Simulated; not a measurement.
**Single-point calculation of CH6AlClOSi**

System: CH6AlClOSi.
Method: RKS revPBE-d3bjatm/x2c-TZVPPall.

The geometry comes from this level: PBE0-D4/def2-TZVP.

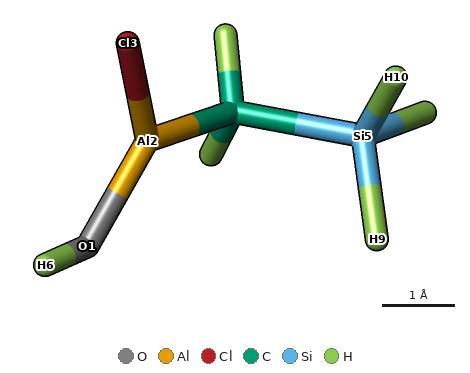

The input geometry (stick view, seen at a tilt; atoms are numbered from 1 in the order of the input). Sticks mark near contacts.

## The input
```yaml
crystal:
  periodic: [false, false, false]
  atoms:
    - {symbol: O, position_ang: [-2.244410, 1.349675, -0.389118]}
    - {symbol: Al, position_ang: [-0.653835, 0.985921, -0.817931]}
    - {symbol: Cl, position_ang: [0.532619, 2.476601, -1.701217]}
    - {symbol: C, position_ang: [0.052712, -0.773638, -0.479338]}
    - {symbol: Si, position_ang: [1.067157, -0.918745, 1.083824]}
    - {symbol: H, position_ang: [-2.642493, 2.209481, -0.515501]}
    - {symbol: H, position_ang: [0.685937, -1.067887, -1.323477]}
    - {symbol: H, position_ang: [-0.785095, -1.476555, -0.419902]}
    - {symbol: H, position_ang: [0.244180, -0.543147, 2.266308]}
    - {symbol: H, position_ang: [2.233872, 0.003300, 1.025488]}
    - {symbol: H, position_ang: [1.574655, -2.302106, 1.291365]}
basis:
  gaussian: {orbitals: x2c-TZVPPall}
hamiltonian: {xc: {name: revPBE}, dispersion: d3bjatm}
accuracy: high
```

Launched with:
```bash
dft run in.yaml --threads 4 --pin off --events-out ev --progress --plain --max-ram 10444MiB
```

## Log
```
Functional definition: revPBE
  name "revPBE"
  cite "Zhang & Yang, Phys. Rev. Lett. 80, 890 (1998) doi:10.1103/PhysRevLett.80.890"
  cite "Perdew, Burke & Ernzerhof, Phys. Rev. Lett. 77, 3865 (1996) doi:10.1103/PhysRevLett.77.3865"
  parameter kappa = 1.245
  parameter beta = 0.06672455060314922
  exchange = pbe_x(kappa = kappa, mu = beta*pi^2/3)
  correlation = pbe_c(beta = beta)
4649 factors; integrals over basis functions are off by at most 3.4e-8 eV
mean field evaluation 1: about -30231.4402 eV, gradient 9.2e1 eV
mean field evaluation 2: about -30160.8763 eV, gradient 1.8e2 eV
mean field evaluation 4: about -30247.0556 eV, gradient 2.0e1 eV
mean field evaluation 8: about -30247.9258 eV, gradient 5.5e-1 eV
mean field evaluation 16: about -30247.9193 eV, gradient 1.4e-4 eV
mean field -30247.91927057 eV, -1111.5905304174 hartree, gradient 5.7e-8 eV, S^2 0.000000; 0 other end points of the search recorded, 0 dependent functions left out
reference -30247.91927650 eV, -1111.5905306353 hartree; 32, 32 occupied and 240, 240 virtual orbitals, 4649 factors
Total energy: -30248.51148035 eV, -1111.6122937252 hartree
Relativity: scalar
```

## Results in brief

| quantity | value |
| --- | --- |
| outcome | converged |
| total energy | −30248.5115 eV |
| mean-field energy | −30247.9193 eV |
| dispersion energy | −0.5922 eV |
| SCF solution under orbital rotations | stable |
| hardware | 4 threads of Arm Neoverse V2, 23 GiB of memory available, shared host |
| wall time | 12 s (CPU time 46 s) |
| peak memory | 1.8 GiB |
